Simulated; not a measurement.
# C₂H₅AlN₂: single points with varied inputs

How do the results and run time of C₂H₅AlN₂ respond when the settings are drawn wide?

Program: an electronic-structure code, Gaussian basis. Level of theory: the settings change from run to run. These are calculated values, not measurements.

### Step 1. The geometry

The structure was relaxed beforehand with PBE0-D4 in a triple-zeta def2 set.

SMILES `C#[C][Al]([NH2])[NH2]`, 10 atoms, charge 0, spin multiplicity 1.

Atoms are counted from 1 here; the program's logs count them from 0.

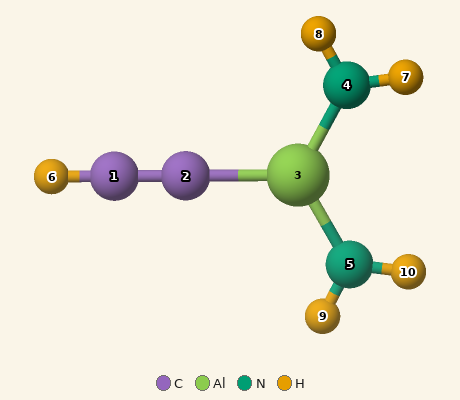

The geometry (carbon purple, aluminium green, nitrogen teal, hydrogen amber); atoms are numbered from 1 in the order of the file.

As a file:

```xyz
10

C    -2.36811    1.22108    0.87326
C    -1.34595    0.69357    0.49783
Al    0.26568   -0.13797   -0.09422
N     0.24764   -1.86106   -0.46705
N     1.72242    0.84286   -0.24986
H    -3.26907    1.68603    1.20419
H     1.02736   -2.41081   -0.78585
H    -0.57476   -2.43525   -0.38373
H     1.75001    1.82709   -0.04129
H     2.62768    0.52336   -0.55028
```

### Step 2. wB97M-V/x2c-TZVPPall

Options: a point charge of 1.00 e beside it.

File in.yaml:

```yaml
crystal:
  periodic: [false, false, false]
  atoms:
    - {symbol: C, position_ang: [-2.368108, 1.221077, 0.873257]}
    - {symbol: C, position_ang: [-1.345947, 0.693568, 0.497828]}
    - {symbol: Al, position_ang: [0.265684, -0.137975, -0.094220]}
    - {symbol: N, position_ang: [0.247640, -1.861062, -0.467048]}
    - {symbol: N, position_ang: [1.722423, 0.842863, -0.249857]}
    - {symbol: H, position_ang: [-3.269072, 1.686027, 1.204194]}
    - {symbol: H, position_ang: [1.027357, -2.410809, -0.785854]}
    - {symbol: H, position_ang: [-0.574759, -2.435247, -0.383727]}
    - {symbol: H, position_ang: [1.750005, 1.827095, -0.041294]}
    - {symbol: H, position_ang: [2.627676, 0.523364, -0.550280]}
basis:
  gaussian: {orbitals: x2c-TZVPPall, point_charges: [{charge: 1.00, position_ang: [6.316, 0.384, 0.463]}]}
hamiltonian: {xc: {name: wB97M-V}}
```

On the command line:

```console
$ dft run in.yaml --threads 2 --pin off --events-out ev --progress --plain --max-ram 4352MiB
```

What it wrote (excerpt; [...] marks lines left out):

```text
Functional definition: wB97M-V
  name "wB97M-V"
  cite "Mardirossian & Head-Gordon, J. Chem. Phys. 144, 214110 (2016) doi:10.1063/1.4952647"
  cite "Becke, J. Chem. Phys. 107, 8554 (1997) doi:10.1063/1.475007"
  cite "Vydrov & Van Voorhis, J. Chem. Phys. 133, 244103 (2010) doi:10.1063/1.3521275"
  # Of w^i u^j: cxij and so on, Table III.
[...]
  gx(w, u) = 1 - cx + cx01*u + cx10*w
  gss(w, u) = css00 + css04*u^4 + css10*w + css20*w^2 + css43*w^4*u^3
  gos(w, u) = cos00 + cos10*w + (cos20 + cos21*u)*w^2 + (cos60 + cos61*u)*w^6
[...]
      + integral(e_c_pw_mod_opposite_spin*gos(b97_w_opposite, b97_u_opposite)) + vv10(b, c)
1232 factors; their error is unknown
306 factors; integrals over basis functions are off by at most 1.1e-5 eV
[...]
mean field -11747.38314553 eV, -431.7083679359 hartree, gradient 6.9e-5 eV, S^2 0.000000; 0 other end points of the search recorded, 0 dependent functions left out
reference -11747.38319901 eV, -431.7083699012 hartree; 22, 22 occupied and 214, 214 virtual orbitals, 1232 factors
Total energy: -11747.38319901 eV, -431.7083699012 hartree
Relativity: scalar
```

Run time: 14 s. Hardware: 2 threads of Arm Neoverse V1, shared host; peak memory 0.53 GiB.

### Step 3. BLYP/STO-3G

Set apart from the defaults: charge +1, multiplicity 2, density fitting with cc-pVTZ-jkfit, the search for lower states set to off.

in.yaml, as its differences from that of step 2:

```diff
@@ -14,3 +14,7 @@
 basis:
-  gaussian: {orbitals: x2c-TZVPPall, point_charges: [{charge: 1.00, position_ang: [6.316, 0.384, 0.463]}]}
-hamiltonian: {xc: {name: wB97M-V}}
+  gaussian: {orbitals: STO-3G, fitting: {mean_field: cc-pVTZ-jkfit}}
+total_charge: 1
+magnetization: {spin_polarized: true, initial_magnetization: 1}
+hamiltonian: {xc: {name: BLYP}}
+scf: {lower_state_search: off}
+output: {forces: true}
```

Same command.

What it wrote (excerpt; [...] marks lines left out):

```text
Functional definition: BLYP
  name "BLYP"
  cite "Becke, Phys. Rev. A 38, 3098 (1988) doi:10.1103/PhysRevA.38.3098"
  cite "Lee, Yang & Parr, Phys. Rev. B 37, 785 (1988) doi:10.1103/PhysRevB.37.785"
[...]
587 factors; integrals over basis functions are off by at most 7.8e-4 eV
[...]
mean field -11578.48768105 eV, -425.5015740977 hartree, gradient 9.8e-6 eV, S^2 0.755851; 0 other end points of the search recorded, 0 dependent functions left out
[...]
reference -11578.48800594 eV, -425.5015860371 hartree; 22, 21 occupied and 12, 13 virtual orbitals, 587 factors
Total energy: -11578.48800594 eV, -425.5015860371 hartree
Atom 0 at    -2.368108     1.221077     0.873257 Å, force    -0.884415     0.456510     0.323269 eV/Å
Atom 1 at    -1.345947     0.693568     0.497828 Å, force     2.904350    -1.494862    -1.114059 eV/Å
Atom 2 at     0.265684    -0.137975    -0.094220 Å, force    -2.089864     1.079711     0.748234 eV/Å
Atom 3 at     0.247640    -1.861062    -0.467048 Å, force     0.468895     2.365696     0.504052 eV/Å
Atom 4 at     1.722423     0.842863    -0.249857 Å, force    -1.758010    -1.717252     0.176221 eV/Å
Atom 5 at    -3.269072     1.686027     1.204194 Å, force    -1.052163     0.542930     0.386848 eV/Å
Atom 6 at     1.027357    -2.410809    -0.785854 Å, force     1.990388    -1.548128    -0.920459 eV/Å
Atom 7 at    -0.574759    -2.435247    -0.383727 Å, force    -2.118591    -1.513721     0.211809 eV/Å
Atom 8 at     1.750005     1.827095    -0.041294 Å, force     0.100230     2.554313     0.538702 eV/Å
Atom 9 at     2.627676     0.523364    -0.550280 Å, force     2.439180    -0.725197    -0.854617 eV/Å
Dipole moment:     0.763178    -0.393341    -0.285316 e Å
Checks for a lower state left out: stability, starts, cluster_reference, orbital_swaps, neighbouring_geometries, increment
```

Wall time 1.8 s (2 threads of Arm Neoverse V1, shared host).

Largest force 3.451 eV/Å, ⟨S²⟩ 0.756.

### Step 4. LC-wPBE/aug-cc-pVTZ

Set apart from the defaults: finite nuclei.

in.yaml, as its differences from that of step 3:

```diff
@@ -14,7 +14,3 @@
 basis:
-  gaussian: {orbitals: STO-3G, fitting: {mean_field: cc-pVTZ-jkfit}}
-total_charge: 1
-magnetization: {spin_polarized: true, initial_magnetization: 1}
-hamiltonian: {xc: {name: BLYP}}
-scf: {lower_state_search: off}
-output: {forces: true}
+  gaussian: {orbitals: aug-cc-pVTZ, nuclear_model: gaussian}
+hamiltonian: {xc: {name: LC-wPBE}}
```

The command is unchanged.

What it wrote (excerpt; [...] marks lines left out):

```text
Functional definition: LC-wPBE
  name "LC-wPBE"
  cite "Vydrov & Scuseria, J. Chem. Phys. 125, 234109 (2006) doi:10.1063/1.2409292"
  cite "Heyd & Scuseria, J. Chem. Phys. 120, 7274 (2004) doi:10.1063/1.1668634"
  cite "Ernzerhof & Perdew, J. Chem. Phys. 109, 3313 (1998) doi:10.1063/1.476928"
  cite "Perdew, Burke & Ernzerhof, Phys. Rev. Lett. 77, 3865 (1996) doi:10.1103/PhysRevLett.77.3865"
  parent pbe
[...]
1476 factors; their error is unknown
771 factors; integrals over basis functions are off by at most 4.0e-5 eV
[...]
mean field -11729.57021405 eV, -431.0537547780 hartree, gradient 4.7e-5 eV, S^2 0.000000; 0 other end points of the search recorded, 0 dependent functions left out
reference -11729.57021406 eV, -431.0537547783 hartree; 22, 22 occupied and 327, 327 virtual orbitals, 1476 factors
Total energy: -11729.57021406 eV, -431.0537547783 hartree
```

It took 9.5 s on 2 threads of Arm Neoverse V1, shared host; peak memory 0.99 GiB.

### Step 5. wB97X-V/6-31G

Set apart from the defaults: multiplicity 3, a point charge of 0.50 e beside it, high accuracy.

in.yaml, as its differences from that of step 4:

```diff
@@ -14,3 +14,5 @@
 basis:
-  gaussian: {orbitals: aug-cc-pVTZ, nuclear_model: gaussian}
-hamiltonian: {xc: {name: LC-wPBE}}
+  gaussian: {orbitals: 6-31G, point_charges: [{charge: 0.50, position_ang: [5.970, -0.202, -0.058]}]}
+magnetization: {spin_polarized: true, initial_magnetization: 2}
+hamiltonian: {xc: {name: wB97X-V}}
+accuracy: high
```

Same command.

What it wrote (excerpt; [...] marks lines left out):

```text
Functional definition: wB97X-V
  name "wB97X-V"
  cite "Mardirossian & Head-Gordon, Phys. Chem. Chem. Phys. 16, 9904 (2014) doi:10.1039/C3CP54374A"
  cite "Becke, J. Chem. Phys. 107, 8554 (1997) doi:10.1063/1.475007"
  cite "Vydrov & Van Voorhis, J. Chem. Phys. 133, 244103 (2010) doi:10.1063/1.3521275"
[...]
      + integral(e_c_pw_opposite_spin*poly(b97_u_opposite, cos0, cos1)) + vv10(b, c)
1520 factors; integrals over basis functions are off by at most 6.2e-9 eV
398 factors; integrals over basis functions are off by at most 2.4e-9 eV
[...]
mean field -11722.36745473 eV, -430.7890582552 hartree, gradient 1.0e-7 eV, S^2 2.003760; 4 other end points of the search recorded, 0 dependent functions left out
reference -11722.36745455 eV, -430.7890582485 hartree; 23, 21 occupied and 36, 38 virtual orbitals, 1520 factors
Total energy: -11722.36745455 eV, -430.7890582485 hartree
```

Wall time 2.2 min (2 threads of Arm Neoverse V1, shared host); peak memory 0.66 GiB.

⟨S²⟩ 2.004.

### Step 6. r2SCANh/6-31G*

Options: high accuracy.

in.yaml, as its differences from that of step 5:

```diff
@@ -14,5 +14,5 @@
 basis:
-  gaussian: {orbitals: 6-31G, point_charges: [{charge: 0.50, position_ang: [5.970, -0.202, -0.058]}]}
-magnetization: {spin_polarized: true, initial_magnetization: 2}
-hamiltonian: {xc: {name: wB97X-V}}
+  gaussian: {orbitals: "6-31G*"}
+hamiltonian: {xc: {name: r2SCANh}}
 accuracy: high
+output: {forces: true}
```

Same command.

What it wrote (excerpt; [...] marks lines left out):

```text
Functional definition: r2SCANh
  name "r2SCANh"
  cite "Bursch, Neugebauer, Ehlert & Grimme, J. Chem. Phys. 156, 134105 (2022) doi:10.1063/5.0086040"
  cite "Furness, Kaplan, Ning, Perdew & Sun, J. Phys. Chem. Lett. 11, 8208 (2020) doi:10.1021/acs.jpclett.0c02405"
  cite "Furness, Kaplan, Ning, Perdew & Sun, J. Phys. Chem. Lett. 11, 9248 (2020) doi:10.1021/acs.jpclett.0c03077"
  parent r2scan
[...]
1942 factors; integrals over basis functions are off by at most 8.5e-9 eV
[...]
mean field -11727.98440273 eV, -430.9954772872 hartree, gradient 1.2e-8 eV, S^2 0.000000; 0 other end points of the search recorded, 0 dependent functions left out
[...]
reference -11727.98440365 eV, -430.9954773208 hartree; 22, 22 occupied and 67, 67 virtual orbitals, 1942 factors
Total energy: -11727.98440365 eV, -430.9954773208 hartree
Atom 0 at    -2.368108     1.221077     0.873257 Å, force    -0.687295     0.354649     0.252489 eV/Å
Atom 1 at    -1.345947     0.693568     0.497828 Å, force     0.725168    -0.374209    -0.266405 eV/Å
Atom 2 at     0.265684    -0.137975    -0.094220 Å, force    -0.217713     0.112336     0.080050 eV/Å
Atom 3 at     0.247640    -1.861062    -0.467048 Å, force     0.009632    -0.073682    -0.018659 eV/Å
Atom 4 at     1.722423     0.842863    -0.249857 Å, force     0.068140     0.033560    -0.010059 eV/Å
Atom 5 at    -3.269072     1.686027     1.204194 Å, force    -0.056012     0.028893     0.020565 eV/Å
Atom 6 at     1.027357    -2.410809    -0.785854 Å, force     0.108407    -0.095362    -0.048431 eV/Å
Atom 7 at    -0.574759    -2.435247    -0.383727 Å, force    -0.108584    -0.090612     0.007777 eV/Å
Atom 8 at     1.750005     1.827095    -0.041294 Å, force     0.016275     0.138248     0.026149 eV/Å
Atom 9 at     2.627676     0.523364    -0.550280 Å, force     0.141982    -0.033820    -0.043475 eV/Å
Dipole moment:     0.164632    -0.084921    -0.060607 e Å
```

Wall time 11 s (2 threads of Arm Neoverse V1, shared host).

Largest force 0.858 eV/Å, dipole 0.94 D.

### Step 7. BHLYP/cc-pVTZ

Set apart from the defaults: unrestricted orbitals, a point charge of 2.00 e beside it, D3(BJ) dispersion.

in.yaml, as its differences from that of step 6:

```diff
@@ -14,5 +14,5 @@
 basis:
-  gaussian: {orbitals: "6-31G*"}
-hamiltonian: {xc: {name: r2SCANh}}
-accuracy: high
+  gaussian: {orbitals: cc-pVTZ, point_charges: [{charge: 2.00, position_ang: [7.361, 0.518, 0.628]}]}
+magnetization: {spin_polarized: true, initial_magnetization: 0}
+hamiltonian: {xc: {name: BHLYP}, dispersion: d3bj}
 output: {forces: true}
```

Launched as before.

What it wrote (excerpt; [...] marks lines left out):

```text
Functional definition: BHLYP
  name "BHLYP"
  cite "Becke, J. Chem. Phys. 98, 1372 (1993) doi:10.1063/1.464304"
  cite "Becke, Phys. Rev. A 38, 3098 (1988) doi:10.1103/PhysRevA.38.3098"
  cite "Lee, Yang & Parr, Phys. Rev. B 37, 785 (1988) doi:10.1103/PhysRevB.37.785"
[...]
1417 factors; their error is unknown
[...]
mean field -11732.35590007 eV, -431.1561268511 hartree, gradient 8.0e-5 eV, S^2 0.000000; 0 other end points of the search recorded, 0 dependent functions left out
[...]
reference -11732.35608473 eV, -431.1561336373 hartree; 22, 22 occupied and 202, 202 virtual orbitals, 1417 factors
Total energy: -11732.61968303 eV, -431.1658206959 hartree
Atom 0 at    -2.368108     1.221077     0.873257 Å, force     0.805631    -0.388699    -0.277238 eV/Å
Atom 1 at    -1.345947     0.693568     0.497828 Å, force    -0.696014     0.505975     0.325507 eV/Å
Atom 2 at     0.265684    -0.137975    -0.094220 Å, force    -1.036544    -0.272771     0.040320 eV/Å
Atom 3 at     0.247640    -1.861062    -0.467048 Å, force     0.372221    -0.103006    -0.002360 eV/Å
Atom 4 at     1.722423     0.842863    -0.249857 Å, force     0.953782     0.318323     0.160029 eV/Å
Atom 5 at    -3.269072     1.686027     1.204194 Å, force     0.289212    -0.176419    -0.123964 eV/Å
Atom 6 at     1.027357    -2.410809    -0.785854 Å, force    -0.395023     0.119596     0.071100 eV/Å
Atom 7 at    -0.574759    -2.435247    -0.383727 Å, force     0.282130     0.202105    -0.038120 eV/Å
Atom 8 at     1.750005     1.827095    -0.041294 Å, force    -0.108428    -0.331753    -0.134373 eV/Å
Atom 9 at     2.627676     0.523364    -0.550280 Å, force    -0.440669     0.118136    -0.043955 eV/Å
Dipole moment:    -0.196028    -0.078579    -0.048492 e Å
```

Wall time 11 s (2 threads of Arm Neoverse V1, shared host); peak memory 0.68 GiB.

Largest force 1.073 eV/Å, dipole 1.04 D, ⟨S²⟩ 0.000.

### Step 8. PBE0-DH/cc-pVTZ-DK

in.yaml, as its differences from that of step 7:

```diff
@@ -14,5 +14,3 @@
 basis:
-  gaussian: {orbitals: cc-pVTZ, point_charges: [{charge: 2.00, position_ang: [7.361, 0.518, 0.628]}]}
-magnetization: {spin_polarized: true, initial_magnetization: 0}
-hamiltonian: {xc: {name: BHLYP}, dispersion: d3bj}
-output: {forces: true}
+  gaussian: {orbitals: cc-pVTZ-DK}
+hamiltonian: {xc: {name: PBE0-DH}}
```

The command is unchanged.

What it wrote (excerpt; [...] marks lines left out):

```text
Functional definition: PBE0-DH
  name "PBE0-DH"
  cite "Brémond & Adamo, J. Chem. Phys. 135, 024106 (2011) doi:10.1063/1.3604569"
  cite "Perdew, Burke & Ernzerhof, Phys. Rev. Lett. 77, 3865 (1996) doi:10.1103/PhysRevLett.77.3865"
[...]
1307 factors; integrals over basis functions are off by at most 1.3e-3 eV
[...]
mean field -11736.37382706 eV, -431.3037829444 hartree, gradient 2.7e-6 eV, S^2 0.000000; 0 other end points of the search recorded, 0 dependent functions left out
9 core orbitals not correlated: weight in the atoms' cores, before any rotation towards them, 1.000 or more for the frozen orbitals, at most 0.000 for the correlated occupied ones
reference -11736.37384989 eV, -431.3037837837 hartree; 13, 13 occupied and 202, 202 virtual orbitals, 1307 factors
second order -26.95599920 eV of doubles, -0.00000000 eV of singles
Total energy: -11739.74334979 eV, -431.4276106211 hartree
Relativity: scalar
```

It took 7.5 s on 2 threads of Arm Neoverse V1, shared host.

### Step 9. BLYP/6-31++G**

in.yaml, as its differences from that of step 8:

```diff
@@ -14,3 +14,4 @@
 basis:
-  gaussian: {orbitals: cc-pVTZ-DK}
-hamiltonian: {xc: {name: PBE0-DH}}
+  gaussian: {orbitals: "6-31++G**"}
+hamiltonian: {xc: {name: BLYP}}
+output: {forces: true}
```

Launched as before.

What it wrote (excerpt; [...] marks lines left out):

```text
Functional definition: BLYP
  name "BLYP"
  cite "Becke, Phys. Rev. A 38, 3098 (1988) doi:10.1103/PhysRevA.38.3098"
  cite "Lee, Yang & Parr, Phys. Rev. B 37, 785 (1988) doi:10.1103/PhysRevB.37.785"
[...]
1315 factors; their error is unknown
[...]
mean field -11731.27441704 eV, -431.1163830828 hartree, gradient 5.8e-5 eV, S^2 0.000000; 0 other end points of the search recorded, 0 dependent functions left out
[...]
reference -11731.27486062 eV, -431.1163993841 hartree; 22, 22 occupied and 107, 107 virtual orbitals, 1315 factors
Total energy: -11731.27486062 eV, -431.1163993841 hartree
Atom 0 at    -2.368108     1.221077     0.873257 Å, force    -1.553233     0.801514     0.570572 eV/Å
Atom 1 at    -1.345947     0.693568     0.497828 Å, force     1.583641    -0.817241    -0.581747 eV/Å
Atom 2 at     0.265684    -0.137975    -0.094220 Å, force    -0.519332     0.267925     0.190849 eV/Å
Atom 3 at     0.247640    -1.861062    -0.467048 Å, force     0.038881    -0.145779    -0.041835 eV/Å
Atom 4 at     1.722423     0.842863    -0.249857 Å, force     0.145937     0.050427    -0.026076 eV/Å
Atom 5 at    -3.269072     1.686027     1.204194 Å, force    -0.246065     0.126976     0.090370 eV/Å
Atom 6 at     1.027357    -2.410809    -0.785854 Å, force     0.450023    -0.340814    -0.189109 eV/Å
Atom 7 at    -0.574759    -2.435247    -0.383727 Å, force    -0.470483    -0.342942     0.044526 eV/Å
Atom 8 at     1.750005     1.827095    -0.041294 Å, force     0.028121     0.571167     0.117968 eV/Å
Atom 9 at     2.627676     0.523364    -0.550280 Å, force     0.542509    -0.171233    -0.175518 eV/Å
Dipole moment:     0.153544    -0.079202    -0.056521 e Å
```

Wall time 3 s (2 threads of Arm Neoverse V1, shared host).

Largest force 1.875 eV/Å, dipole 0.87 D.

### Step 10. revPBE0/cc-pVTZ

This run has D4 dispersion.

in.yaml, as its differences from that of step 9:

```diff
@@ -14,4 +14,3 @@
 basis:
-  gaussian: {orbitals: "6-31++G**"}
-hamiltonian: {xc: {name: BLYP}}
-output: {forces: true}
+  gaussian: {orbitals: cc-pVTZ}
+hamiltonian: {xc: {name: revPBE0}, dispersion: d4}
```

Same command.

What it wrote (excerpt; [...] marks lines left out):

```text
Functional definition: revPBE0
  name "revPBE0"
  cite "Zhang & Yang, Phys. Rev. Lett. 80, 890 (1998) doi:10.1103/PhysRevLett.80.890"
  cite "Adamo & Barone, J. Chem. Phys. 110, 6158 (1999) doi:10.1063/1.478522"
  cite "Perdew, Burke & Ernzerhof, Phys. Rev. Lett. 77, 3865 (1996) doi:10.1103/PhysRevLett.77.3865"
[...]
1287 factors; their error is unknown
[...]
mean field -11731.38383804 eV, -431.1204042304 hartree, gradient 4.6e-5 eV, S^2 0.000000; 0 other end points of the search recorded, 0 dependent functions left out
reference -11731.38387953 eV, -431.1204057552 hartree; 22, 22 occupied and 202, 202 virtual orbitals, 1287 factors
Total energy: -11731.79959567 eV, -431.1356830414 hartree
```

It took 3.4 s on 2 threads of Arm Neoverse V1, shared host.

### Step 11. The runs in one table

```csv
level,charge,multiplicity,geometry,functions,energy (eV),time
wB97M-V/x2c-TZVPPall,0,1,"relaxed, point charge",236,-11747.383,14 s
BLYP/STO-3G,1,2,relaxed,34,-11578.488,1.8 s
LC-wPBE/aug-cc-pVTZ,0,1,relaxed,349,-11729.570,9.5 s
wB97X-V/6-31G,0,3,"relaxed, point charge",59,-11722.367,2.2 min
r2SCANh/6-31G*,0,1,relaxed,89,-11727.984,11 s
BHLYP/cc-pVTZ,0,1,"relaxed, point charge",224,-11732.620,11 s
PBE0-DH/cc-pVTZ-DK,0,1,relaxed,224,-11739.743,7.5 s
BLYP/6-31++G**,0,1,relaxed,129,-11731.275,3 s
revPBE0/cc-pVTZ,0,1,relaxed,224,-11731.800,3.4 s
```

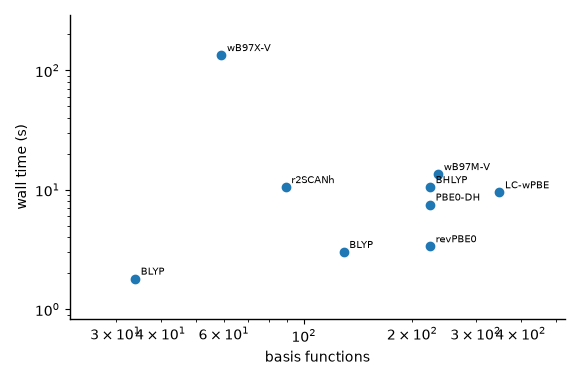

Wall time against the number of basis functions (shared host).

### Step 12. Results

| quantity | value |
| --- | --- |
| runs | 9 |
| quickest | BLYP/STO-3G, 1.8 s |
| slowest | wB97X-V/6-31G, 2.2 min |
| spread of total energies, same state and geometry | 11.8 eV |
| dipole, same state and geometry | 0.87 to 0.94 D |

**Reading.** wB97X-V/6-31G took 74 times as long as BLYP/STO-3G. The jobs differ in tasks and options as well as level. Total energies at one charge and spin differ by 12 eV between levels, so only differences within one level mean anything. Some of these runs are scalar-relativistic and others not, which shifts the totals of all-electron atoms past neon by eV; core potentials, where a basis has them, take the core out of the total altogether. At the PBE0-D4/def2-TZVP geometry and in the same state, runs without warnings or point charges leave forces up to 1.87 eV/Å (BLYP/6-31++G**).
